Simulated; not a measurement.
# Re (P6_3/mmc): electron–phonon coupling and resistivity, part 2 of 3

The plan: relax Re (P6_3/mmc), check its phonons, and, if the lattice is stable, compute its Eliashberg function and ρ(T).

DFT PBE, scalar-relativistic, plane waves, PAW.

So far. Step 2 (Relaxing cell and atoms): The largest force is now zero by symmetry and the largest stress component 0.017 GPa. Step 3 (Tight relaxation): The largest force is now zero by symmetry and the largest stress component 0.0080 GPa, small enough for phonons. The relaxed cell has a = 2.773, c = 4.489 Å (conventional setting).

### 4. Phonons: q 2×2×1, k 6×6×4

Before any scattering is computed, the phonons show whether the structure is a minimum.

Input file input.yaml:

```yaml
crystal:
  lattice:
    - [2.7729122418, 0.0, 0.0]
    - [-1.3864561209, 2.4014124438, 0.0]
    - [0.0, 0.0, 4.4890592587]
  atoms:
    - { symbol: Re, position: [0.3333333333, 0.6666666667, 0.25] }
    - { symbol: Re, position: [0.6666666667, 0.3333333333, 0.75] }
kpoints:
  mp_grid: { grid: [6, 6, 4] }
hamiltonian:
  xc: pbe
scf:
  occupations: { method: methfessel_paxton, width: 0.2 }
output:
  eigenvalues: true
phonons:
  method: dfpt
  qmesh: [2, 2, 1]
  temperatures: { t_max: 1000, t_step: 50 }
  qpath:
    path:
      - [[0.0, 0.0, 0.0], [0.5, 0.0, 0.0], [0.33333333, 0.33333333, 0.0], [0.0, 0.0, 0.0], [0.0, 0.0, 0.5], [0.5, 0.0, 0.5], [0.33333333, 0.33333333, 0.5], [0.0, 0.0, 0.5]]
      - [[0.5, 0.0, 0.5], [0.5, 0.0, 0.0]]
      - [[0.33333333, 0.33333333, 0.5], [0.33333333, 0.33333333, 0.0]]
    npoints: 10
```

Started as:

```
dft run input.yaml --threads 4 --pin off --max-ram 10240MiB --backend cpu --events-out ev --progress --plain --runs-dir out
```

Numbers of over 12 decimals in the logs are rounded to 6 here.

The program printed:

```text
[...]
Crystal: 2 atoms, lattice volume = 29.892 Å³
Basis set: ecut = 420 eV, 579 PW (Γ), exchange–correlation on 40×40×64 points (8 copies of the dense FFT grid, shifted against one another)
Bands: 19, of which v1, the nominal top of the filled ones, is band 15 counted from 1 (14 counted from 0)
Symmetry: 24 space group operations
k-points: 21 of 144
[...]
SCF iter   1: F=—  HF=-21736.161982 eV  |F-HF|=—  |Δ(HF+E_count)|=         —  Δρ=7.81e-3  dr2=6.42e-3  ethr=1.77e-3  ⟨swp⟩=5.2  Hψ=1751  notcnv=0
[...]
SCF iter   7: F=-21736.165065 eV  HF=-21736.165065 eV  |F-HF|=1.09e-11  |Δ(HF+E_count)|=  1.93e-10  S|Δr|=    0.00e0  Δρ=1.53e-7  dr2=1.70e-12  ethr=1.00e-12  ⟨swp⟩=4.0  Hψ=1939  notcnv=0
SCF 1 converged in 7 iterations: F = -21736.165065 eV  dr2 = 1.70e-12
[...]
NSCF: frozen V_eff on 21 k-points
[...]
DFPT response loops at q = (0, 0, 0) (fractional): preconditioner auto → Kerker (q_TF=auto, 2.730 Å⁻¹) (partly filled bands, converged f_vac=0.000); β = 1.00, the filter's whole step (`scf.mixing.beta` (0.50) is not read by the response loops under this deck's `scf.mixing.preconditioner`; to damp them name `kerker` or `kerker_dos`, under which they read `scf.mixing.beta`, and type it under 1.00, their step now; both keys bind the ground state too); Broyden in place of MSR1
[...]
SCF converged after 7 iterations
Stability not checked: this state was not tested for a lower state beside it, because cold or Methfessel-Paxton smearing, or corrected tetrahedra, fill the levels in a way that the test cannot read (fill_not_monotonic; see scf.lower_state_search)
Free energy (F): -21736.165065 eV
[...]
Internal energy: -21736.173033 eV  (E = F + TS)
E sigma→0 (E₀):  -21736.167057 eV
Entropy (-TS):   0.007968 eV (3.984 meV/atom)
Fermi energy:    23.543288 eV
[...]
--- Band table (eV; the first three rows and the last of 21) ---
  k-point 0: bands = [... 11 lower, 22.0259, 22.0259, 22.8372, 22.8372, 23.7631, 23.7631, 24.0969, 26.8532]
  k-point 1: bands = [... 11 lower, 21.8140, 21.8140, 22.4518, 22.4518, 22.5082, 24.6172, 24.6172, 26.8311]
  k-point 2: bands = [... 11 lower, 21.1945, 21.9046, 21.9046, 21.9046, 21.9046, 26.0565, 26.0565, 26.0565]
  k-point 20: bands = [... 11 lower, 19.8985, 21.4396, 21.4396, 23.6174, 23.6174, 26.8516, 26.8516, 32.9346]
--- Phonons (Γ-DFPT): 2 representative perturbations + reference (Σ response iterations 6) ---
  ASR residual: 3.478e-5 → 0.000e0 eV/Å²; symmetrization residual: 3.700e-12 eV/Å²
  ASR residual per site (eV/Å²): 3.48e-5 3.48e-5
  Γ frequencies (cm⁻¹): 0.00 0.00 0.00 121.61 128.56 128.56
--- Phonons (arbitrary-q DFPT): 2 irreducible q on the 2×2×1 mesh ---
  q = [0.0000, 0.0000, 0.0000] (star 1, of the zone-centre solve; hermiticity 6.88e-15, symmetrization 6.54e-13): -0.00 0.00 0.00 121.61 128.56 128.56
  q = [0.0000, -0.5000, 0.0000] (star 3, 3 solved perturbations on 39 of 144 k-point pairs; hermiticity 4.53e-6, symmetrization 2.40e-5): 118.32 120.41 125.65 157.00 194.25 194.47
  sum rule: each row above includes the acoustic sum rule's correction from the zone centre's row sums; it moved no ω² by more than (0.23 cm⁻¹)²
  mesh force constants: q→R imaginary residual 7.44e-18; ASR residual 3.478e-5 → 0.000e0 eV/Å²; symmetrization residual 1.599e-14 eV/Å²
  interpolated dispersion: 93 rows × 6 modes
  density of states and harmonic sums: on the 26×26×14 q-mesh, interpolated from the force constants of a 2×2×1 supercell (no non-analytic term)
  largest difference from the sums on the solved wave vectors: F 1.44e-1 eV, S 2.09e-4 and C_V 6.46e-5 eV/K
  zero-point energy: 0.051293 eV/cell   skipped modes (ω ≤ 0): 3   left out of the sums: 5.28e-5 of the cell's modes: C_V's classical limit lies that fraction below 3 k_B per atom; for a crystal, a wire or a layer, F and S can be off by more, and a phonons.interpolated_qmesh denser along its periods is the remedy for the sampling
```

Run time: 2.6 s. Hardware: 4 threads of Intel Xeon Platinum 8488C (Sapphire Rapids), shared host; peak memory 0.48 GiB.

Reading the cycles: dr2 is the Hartree energy of the density residual (eV), the measure of convergence; HF is the Harris–Foulkes estimate of the energy, which meets the free energy F at convergence.

This step gave:

```
zero point energy                                                              : 0.05129 eV/cell
share of imaginary modes in the plain interpolation between solved wavevectors : 0
highest frequency, solved or plainly interpolated                              : 195.1 cm⁻¹
Debye temperature (second moment)                                              : 263 K
```

Solved on the 2×2×1 mesh alone; all other wavevectors are interpolated, and an axis with one point has no dispersion of its own. Phonon branches along the path, in cm⁻¹:

```csv
point,branch 1,branch 2,branch 3,branch 4,branch 5,branch 6
Γ,0,0,0,122,129,129
M,118,120,126,157,194,194
K,144,144,168,170,170,171
Γ,0,0,0,122,129,129
A,86,86,91,91,91,91
L,123,123,139,139,194,194
H,144,144,170,170,170,170
A,86,86,91,91,91,91
jump to L,123,123,139,139,194,194
M,118,120,126,157,194,194
jump to H,144,144,170,170,170,170
K,144,144,168,170,170,171
```

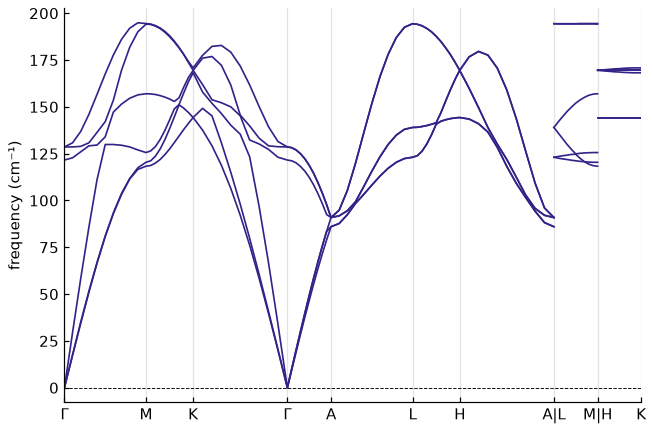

Phonon branches along the path.

Lowest modes at the softest wavevector of the mesh. Modes at q = (0.000, 0.500, 0.000):

```csv
mode,frequency (cm⁻¹)
1,118.3
2,120.4
3,125.6
4,157.0
5,194.2
6,194.5
```

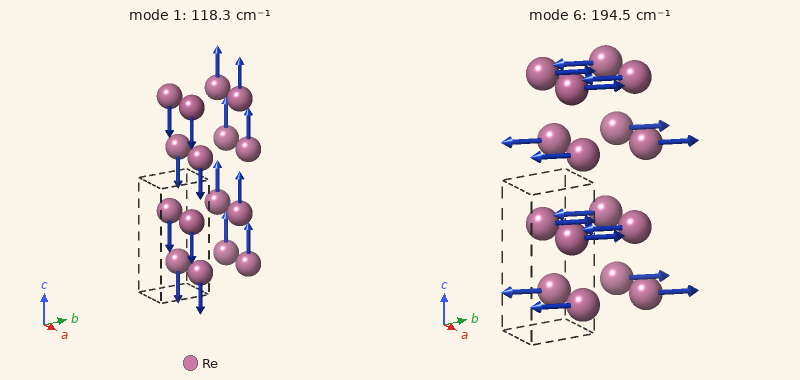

Displacement patterns of modes 1 and 6 at q = (0.000, 0.500, 0.000); arrows are exaggerated. 2×2×2 cells are drawn.

Among the solved wavevectors the lowest mode, translations apart, is 118 cm⁻¹, so these are real on this k mesh.

### 5. Coupling and resistivity: q 2×2×1, k 6×6×4, scattering 12×12×8

A first run on coarse meshes.

Edit input.yaml of step 4 so:

```diff
@@ -26 +26,6 @@
     npoints: 10
+  electrical_resistivity:
+    mesh: [12, 12, 8]
+    temperatures: [20.0, 50.0, 80.0, 100.0, 150.0, 200.0, 273.0, 300.0, 400.0, 500.0, 600.0, 800.0]
+  superconductivity: { mesh: [12, 12, 8], eliashberg_equations: false }
+  electron_occupations: "off"
```

The program printed:

```text
[...]
Crystal: 2 atoms, lattice volume = 29.892 Å³
Basis set: ecut = 420 eV, 579 PW (Γ), exchange–correlation on 40×40×64 points (8 copies of the dense FFT grid, shifted against one another)
Bands: 19, of which v1, the nominal top of the filled ones, is band 15 counted from 1 (14 counted from 0)
Symmetry: 24 space group operations
k-points: 21 of 144
[...]
SCF iter   1: F=—  HF=-21736.161982 eV  |F-HF|=—  |Δ(HF+E_count)|=         —  Δρ=7.81e-3  dr2=6.42e-3  ethr=1.77e-3  ⟨swp⟩=5.2  Hψ=1751  notcnv=0
[...]
SCF iter   7: F=-21736.165065 eV  HF=-21736.165065 eV  |F-HF|=1.09e-11  |Δ(HF+E_count)|=  1.93e-10  S|Δr|=    0.00e0  Δρ=1.53e-7  dr2=1.70e-12  ethr=1.00e-12  ⟨swp⟩=4.0  Hψ=1939  notcnv=0
SCF 1 converged in 7 iterations: F = -21736.165065 eV  dr2 = 1.70e-12
[...]
SCF iter   1: F=—  HF=-21736.161982 eV  |F-HF|=—  |Δ(HF+E_count)|=         —  Δρ=7.81e-3  dr2=6.42e-3  ethr=1.77e-3  ⟨swp⟩=5.2  Hψ=1751  notcnv=0
[...]
SCF iter   7: F=-21736.165065 eV  HF=-21736.165065 eV  |F-HF|=1.09e-11  |Δ(HF+E_count)|=  1.93e-10  S|Δr|=    0.00e0  Δρ=1.53e-7  dr2=1.70e-12  ethr=1.00e-12  ⟨swp⟩=1.1  Hψ=1203  notcnv=0
SCF 2 converged in 7 iterations: F = -21736.165065 eV  dr2 = 1.70e-12
[...]
SCF converged after 7 iterations
[...]
Free energy (F): -21736.165065 eV
[...]
Internal energy: -21736.173033 eV  (E = F + TS)
E sigma→0 (E₀):  -21736.167057 eV
Entropy (-TS):   0.007968 eV (3.984 meV/atom)
Fermi energy:    23.543288 eV
[...]
--- Band table (eV; the first three rows and the last of 21) ---
  k-point 0: bands = [... 11 lower, 22.0259, 22.0259, 22.8372, 22.8372, 23.7631, 23.7631, 24.0969, 26.8532]
  k-point 1: bands = [... 11 lower, 21.8140, 21.8140, 22.4518, 22.4518, 22.5082, 24.6172, 24.6172, 26.8311]
  k-point 2: bands = [... 11 lower, 21.1945, 21.9046, 21.9046, 21.9046, 21.9046, 26.0565, 26.0565, 26.0565]
  k-point 20: bands = [... 11 lower, 19.8985, 21.4396, 21.4396, 23.6174, 23.6174, 26.8516, 26.8516, 32.9346]
[...]
ASR residual: 4.887e-5 → 0.000e0 eV/Å²; symmetrization residual: 3.700e-12 eV/Å²
  ASR residual per site (eV/Å²): 4.89e-5 4.89e-5
  Γ frequencies (cm⁻¹): 0.00 0.00 0.00 121.61 128.56 128.56
--- Phonons (arbitrary-q DFPT): 2 irreducible q on the 2×2×1 mesh ---
[...]
interpolated dispersion: 93 rows × 6 modes
[...]
--- Electrical resistivity: potentials and phonons of a 2×2×1 supercell ---
  scattering by harmonic phonons alone, with no dipole-dipole term; scattering by other electrons, impurities, surfaces and spin disorder is left out, and so is spin–orbit coupling
  the resistivity is that of a variational response, whose dependence on the energy is improved iteratively
  at the Fermi level of each mesh (of a tensor a third of its trace):
           mesh   spin    states/(eV spin)  plasma energy (eV)         λ      λ_tr    ħω_log (meV)
        12×12×8                     0.7541              7.2642    0.6294    0.6113          16.237
          6×6×4                     0.8005              7.4601    0.6762    0.6730          16.337
  resistivity on the deck's mesh, µΩ·cm:
     T (K)       trace/3  mesh converged            xx            yy            zz    lowest order   relaxation time
     20.00     9.4226e-3              no     1.0605e-2     1.0605e-2     7.0575e-3       1.7416e-2         1.3673e-2
     50.00     5.7187e-1              no     6.3009e-1     6.3009e-1     4.5545e-1       7.8374e-1         6.1453e-1
     80.00      2.0676e0              no      2.2771e0      2.2771e0      1.6486e0        2.3648e0          2.1396e0
    100.00      3.2138e0              no      3.5459e0      3.5459e0      2.5497e0        3.5012e0          3.2914e0
    150.00      6.0199e0              no      6.6599e0      6.6599e0      4.7400e0        6.2913e0          6.1037e0
    200.00      8.6787e0              no      9.6094e0      9.6094e0      6.8171e0        8.9808e0          8.7719e0
    273.00      1.2424e1              no      1.3758e1      1.3758e1      9.7555e0        1.2805e1          1.2535e1
    300.00      1.3790e1              no      1.5269e1      1.5269e1      1.0831e1        1.4205e1          1.3909e1
    400.00      1.8805e1              no      2.0810e1      2.0810e1      1.4795e1        1.9368e1          1.8951e1
    500.00      2.3810e1              no      2.6329e1      2.6329e1      1.8771e1        2.4540e1          2.3982e1
    600.00      2.8821e1              no      3.1846e1      3.1846e1      2.2771e1        2.9734e1          2.9016e1
    800.00      3.8843e1              no      4.2863e1      4.2863e1      3.0804e1        4.0154e1          3.9076e1
  mean free path at 20 K (of a tensor a third of its trace): 8217 nm by what each carries, 6808 by the Fermi surface alone
  Hall coefficient in a weak field at 20 K (a third of the trace): 1.363e-10 m³/C (as a tensor it moves by 13.8 % between the two finest meshes); by each state's relaxation time: 1.828e-10 m³/C; by a constant relaxation time: 1.406e-10 m³/C
[...]
the resistivity times a path that all electrons share, by the Fermi surface of the deck's mesh alone (a third of the trace): 6.408e-16 Ω·m²
  not converged in the mesh (λ; λ_tr; the resistivity at 20 K by 20.79 %; the resistivity at 50 K by 5.17 %; the resistivity at 80 K by 6.44 %; the resistivity at 100 K by 6.82 %; the resistivity at 150 K by 7.87 %; the resistivity at 200 K by 8.37 %; the resistivity at 273 K by 8.87 %; the resistivity at 300 K by 9.12 %; the resistivity at 400 K by 9.17 %; the resistivity at 500 K by 9.25 %; the resistivity at 600 K [...]
  vibrations of 4 cells: unjudged by the run; compare a larger repeat
  the changes of the potential over all sites missed a rigid shift's by 0.00 % (the site terms' by 0.02 %)
  between the force constants' wavevectors the phonons are obtained by Fourier interpolation alone: phonons.electron_occupations is off
--- Superconductivity: potentials and phonons of a 2×2×1 supercell ---
  pairing by harmonic phonons, in the closed forms alone; spin fluctuations are left out, and so is spin–orbit coupling
           mesh         λ    ħω_log (meV)  μ* declared at (meV)
        12×12×8    0.6294          16.237               17.166
          6×6×4    0.6762          16.337               17.119
  λ by the species' shares of the modes' patterns: Re 0.6294
  transition temperature on the deck's mesh (K), isotropic and anisotropic, restricted to the Fermi surface (FSR) and over the full bandwidth (FBW), and the last with the density of states resolved in a narrower window:
        μ*   McMillan   Allen–Dynes      iso. FSR      iso. FBW    aniso. FSR    aniso. FBW  narrow window
      0.08      5.967         6.151             -             -             -             -              -
      0.10      4.957         5.097             -             -             -             -              -
      0.12      4.028         4.132             -             -             -             -              -
      0.13      3.595         3.685             -             -             -             -              -
      0.14      3.186         3.263             -             -             -             -              -
      0.16      2.442         2.496             -             -             -             -              -
      0.20      1.263         1.288             -             -             -             -              -
  not judged without the Eliashberg equations: between neighbouring meshes, the two finest first, λ moves by 7.43 %
  vibrations of 4 cells: unjudged by the run; compare a larger repeat
[...]
```

Run time: 43 s. Hardware: 4 threads; peak memory 0.86 GiB.

This step gave:

| Item | Value |
| --- | --- |
| resistivity at 300 K | 13.79 μΩ cm, mean of the axes |
| coupling constant λ | 0.6294 |
| density of states at the Fermi level | 0.7541 states/eV a spin and cell |
| log mean phonon energy ħω_log | 16.24 meV |
| transport coupling constant λ_tr | 0.5854, 0.5854, 0.6631 (xx, yy, zz) |
| Drude plasma energy | 6.671, 6.671, 8.324 eV (xx, yy, zz) |
| resistivity times mean free path | 7.189, 7.189, 4.846 × 10⁻¹⁶ Ω m² (xx, yy, zz) |
| second-moment phonon energy ħω₂ | 17.17 meV |
| coupling λ by branch | 0.11, 0.0954, 0.11, 0.134, 0.107, 0.074 (branches by rank of frequency) |

Resistivity, by row:

```csv
T (K),ρ_xx (μΩ cm),ρ_yy,ρ_zz,"ρ by Ziman's lowest order, mean","ρ by relaxation times, mean",within 2 % of the coarser mesh
20,0.01061,0.01061,0.007057,0.01742,0.01367,no
50,0.6301,0.6301,0.4554,0.7837,0.6145,no
80,2.277,2.277,1.649,2.365,2.14,no
100,3.546,3.546,2.55,3.501,3.291,no
150,6.66,6.66,4.74,6.291,6.104,no
200,9.609,9.609,6.817,8.981,8.772,no
273,13.76,13.76,9.756,12.81,12.54,no
300,15.27,15.27,10.83,14.2,13.91,no
400,20.81,20.81,14.8,19.37,18.95,no
500,26.33,26.33,18.77,24.54,23.98,no
600,31.85,31.85,22.77,29.73,29.02,no
800,42.86,42.86,30.8,40.15,39.08,no
```

By its own test the run is not converged in the mesh. λ = 0.629 and 13.8 μΩ cm at 300 K. The run's own test puts 9 % between its two finest meshes on the component of the resistivity at 300 K that moves most, so it is not converged.

### 6. Resistivity: q 3×3×2, k 9×9×6, scattering 18×18×8

The next rung changes the q mesh, which sets the reach of the force constants and couplings; the k mesh of the density and its response; the scattering mesh, which samples the Fermi surface; the phonon self-energy between the q points, now taken in.

input.yaml, the sections that differ from step 5:

```yaml
kpoints:
  mp_grid: { grid: [9, 9, 6] }
phonons:
  method: dfpt
  qmesh: [3, 3, 2]
  temperatures: { t_max: 1000, t_step: 50 }
  qpath:
    path:
      - [[0.0, 0.0, 0.0], [0.5, 0.0, 0.0], [0.33333333, 0.33333333, 0.0], [0.0, 0.0, 0.0], [0.0, 0.0, 0.5], [0.5, 0.0, 0.5], [0.33333333, 0.33333333, 0.5], [0.0, 0.0, 0.5]]
      - [[0.5, 0.0, 0.5], [0.5, 0.0, 0.0]]
      - [[0.33333333, 0.33333333, 0.5], [0.33333333, 0.33333333, 0.0]]
    npoints: 10
  electrical_resistivity:
    mesh: [18, 18, 8]
    temperatures: [20.0, 50.0, 80.0, 100.0, 150.0, 200.0, 273.0, 300.0, 400.0, 500.0, 600.0, 800.0]
  superconductivity: { mesh: [18, 18, 8] }
# crystal, hamiltonian, scf, output: as in step 5
```

The program printed:

```text
[...]
Crystal: 2 atoms, lattice volume = 29.892 Å³
Basis set: ecut = 420 eV, 579 PW (Γ), exchange–correlation on 40×40×64 points (8 copies of the dense FFT grid, shifted against one another)
Bands: 19, of which v1, the nominal top of the filled ones, is band 15 counted from 1 (14 counted from 0)
Symmetry: 24 space group operations
k-points: 48 of 486
[...]
gaps at the Fermi level over the full bandwidth under μ* = 0.1, 1.708 K: 0.344 to 1.511 meV
[...]
not converged in the mesh (λ, the transition temperature): between neighbouring meshes, the two finest first, λ moves by 18.55 % and the anisotropic transition temperature over the full bandwidth at μ* = 0.13 by 43.84 %; converged means that the two finest part by at most 2.00 % and 5.00 %
  vibrations of 18 cells: unjudged by the run; compare a larger repeat
[...]
[key lines of the parts left out:]
SCF converged after 7 iterations
Free energy (F): -21736.152541 eV
Fermi energy:    23.565287 eV
```

It took 2.8 min on 4 threads; peak memory 2.4 GiB.

Numbers from this step:

| Property | Result |
| --- | --- |
| zero point energy | 0.05029 eV/cell |
| highest frequency, solved or plainly interpolated | 206.7 cm⁻¹ |
| Debye temperature (second moment) | 260 K |
| resistivity at 300 K | 14.59 μΩ cm, mean of the axes |
| coupling constant λ | 0.7378 |
| density of states at the Fermi level | 0.7615 states/eV a spin and cell |
| log mean phonon energy ħω_log | 14.25 meV |
| transport coupling constant λ_tr | 0.6688, 0.6688, 0.7767 (xx, yy, zz) |
| Drude plasma energy | 6.918, 6.918, 8.712 eV (xx, yy, zz) |
| resistivity times mean free path | 7.073, 7.073, 4.539 × 10⁻¹⁶ Ω m² (xx, yy, zz) |
| second-moment phonon energy ħω₂ | 15.79 meV |
| coupling λ by branch | 0.165, 0.164, 0.114, 0.125, 0.086, 0.0829 (branches by rank of frequency) |

The run reports squared frequencies that differ by up to 85 % between the solve mesh and the fine mesh. By its own test the run is not converged in the mesh. λ = 0.738 and 14.6 μΩ cm at 300 K, against 0.629 and 13.8 in the run with q 2×2×1, k 6×6×4, scattering 12×12×8 (+17.2 % and +5.8 %). The run's own test puts 24 % between its two finest meshes on the component of the resistivity at 300 K that moves most, more than that change. By the run's own test λ moves by 19 % between its two finest scattering meshes.

[end of part 2 of 3]

[Logs are printed without paths, hosts, clocks, repeated set-up lines and the standing remarks that a program may print on its own settings, such as how far it seeks lower states.]

[Hosts, paths, dates, database ids (printed as entryN), source tags and the programs' standing remarks are cut or masked in the printed files.]
